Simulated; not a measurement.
**Single-point calculation, with input and output: GaH₃Se**

- system: GaH₃Se
- method: RKS B3LYP-D4/def2-TZVPP

The geometry comes from this level: PBE0-D4/def2-TZVP.

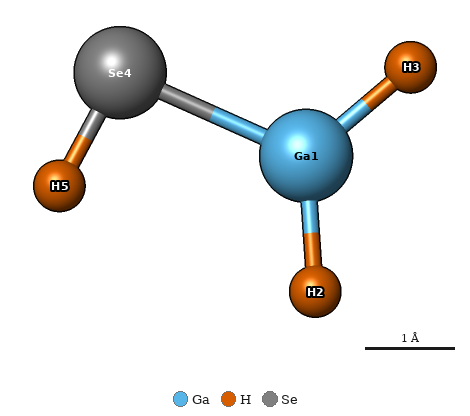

**Figure 1.** The structure as given in the input (ball-and-stick view, seen on its broad side; atoms are numbered from 1 in the order of the input). Sticks mark near contacts. Bond lengths as drawn: Ga–H 1.56 Å, Ga–Se 2.32 Å and H–Se 1.47 Å.

Input file
```yaml
crystal:
  periodic: [false, false, false]
  atoms:
    - {symbol: Ga, position_ang: [-1.030971, -0.019749, -0.234573]}
    - {symbol: H, position_ang: [-0.938127, -0.258981, -1.773293]}
    - {symbol: H, position_ang: [-1.986698, -0.744795, 0.762427]}
    - {symbol: Se, position_ang: [0.372317, 1.564427, 0.720531]}
    - {symbol: H, position_ang: [1.004853, 1.909580, -0.558715]}
basis:
  gaussian: {orbitals: def2-TZVPP}
hamiltonian: {xc: {name: B3LYP}, dispersion: d4}
```

Hardware: 8 threads of Intel Xeon, 31 GiB of memory available, shared host.

Launched with:
```bash
dft run in.yaml --threads 8 --pin off --events-out ev --progress --plain --max-ram 19148MiB
```

Log
```
Functional definition: B3LYP
  name "B3LYP"
  cite "Stephens, Devlin, Chabalowski & Frisch, J. Phys. Chem. 98, 11623 (1994) doi:10.1021/j100096a001"
  cite "Becke, Phys. Rev. A 38, 3098 (1988) doi:10.1103/PhysRevA.38.3098"
  cite "Lee, Yang & Parr, Phys. Rev. B 37, 785 (1988) doi:10.1103/PhysRevB.37.785"
  cite "Vosko, Wilk & Nusair, Can. J. Phys. 58, 1200 (1980) doi:10.1139/p80-159"
  parameter a0 = 0.2
  parameter ax = 0.72
  parameter ac = 0.81
  exchange = (1 - a0 - ax)*slater_x + ax*b88_x + a0*exact_x
  correlation = (1 - ac)*vwn_rpa_c + ac*lyp_c
989 factors; their error is unknown
mean field evaluation 1: about -117778.2155 eV, gradient 2.8e1 eV
mean field evaluation 2: about -117777.8912 eV, gradient 3.7e1 eV
mean field evaluation 4: about -117779.2410 eV, gradient 7.2e-1 eV
mean field evaluation 8: about -117779.7137 eV, gradient 9.1e-2 eV
mean field -117779.71375573 eV, -4328.3246465658 hartree, gradient 1.3e-5 eV, S^2 0.000000; 0 other end points of the search recorded, 0 dependent functions left out
reference -117779.71398622 eV, -4328.3246550360 hartree; 34, 34 occupied and 104, 104 virtual orbitals, 989 factors
Total energy: -117779.86055140 eV, -4328.3300412071 hartree
```

Key numbers

| quantity | value |
| --- | --- |
| outcome | converged |
| total energy | −117779.8606 eV |
| mean-field energy | −117779.7140 eV |
| dispersion energy | −0.1466 eV |
| SCF solution under orbital rotations | stable |
| wall time | 0.65 s (CPU time 3.6 s) |
| peak memory | 0.49 GiB |
